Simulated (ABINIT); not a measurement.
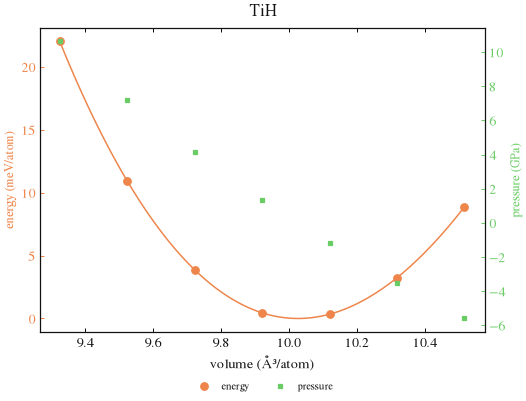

The plot gives the computed energy and pressure against volume for TiH, space group P4_2/mmc (No. 131).

Cell as given: a = 2.947 Å, b = 2.947 Å, c = 4.568 Å, α = 90.00°, β = 90.00°, γ = 90.00°; 4 atoms.

Calculation (ABINIT 10.8.3): plane-wave DFT, no spin polarisation; energies at scaled volumes of the given cell, shape and fractions fixed, counted from the fit's minimum, third-order Birch-Murnaghan fit. Level: PBE.

| setting | value |
| --- | --- |
| k mesh | 9×9×6 |
| occupations | Fermi–Dirac |
| smearing width | 0.05 eV |
| potentials | JTH PAW PBE v2.0 |
| wave cutoff | 680.3 eV |
| program settings | ecut fine grid 1278.94 eV |

The numbers behind the figure:

```
volume (Å³/atom)  energy (meV/atom)  pressure (GPa)
            9.33              22.01           10.62
            9.52              10.93            7.22
            9.72               3.87            4.13
            9.92               0.46            1.34
           10.12               0.34           -1.20
           10.32               3.22           -3.51
           10.52               8.85           -5.60
```

Limits of the calculation: pressures at fixed basis lie under the slope of the energies; shape and atomic fractions are frozen while scaling, which makes layered, chain and framework solids too stiff.

Cost: the PBE equation of state behind this (4 atoms in its input) took 3.4 min on one thread of AMD EPYC 7R13 (Zen 3). Command: `abinit run.abi > log 2>&1`. The host was shared with other jobs.
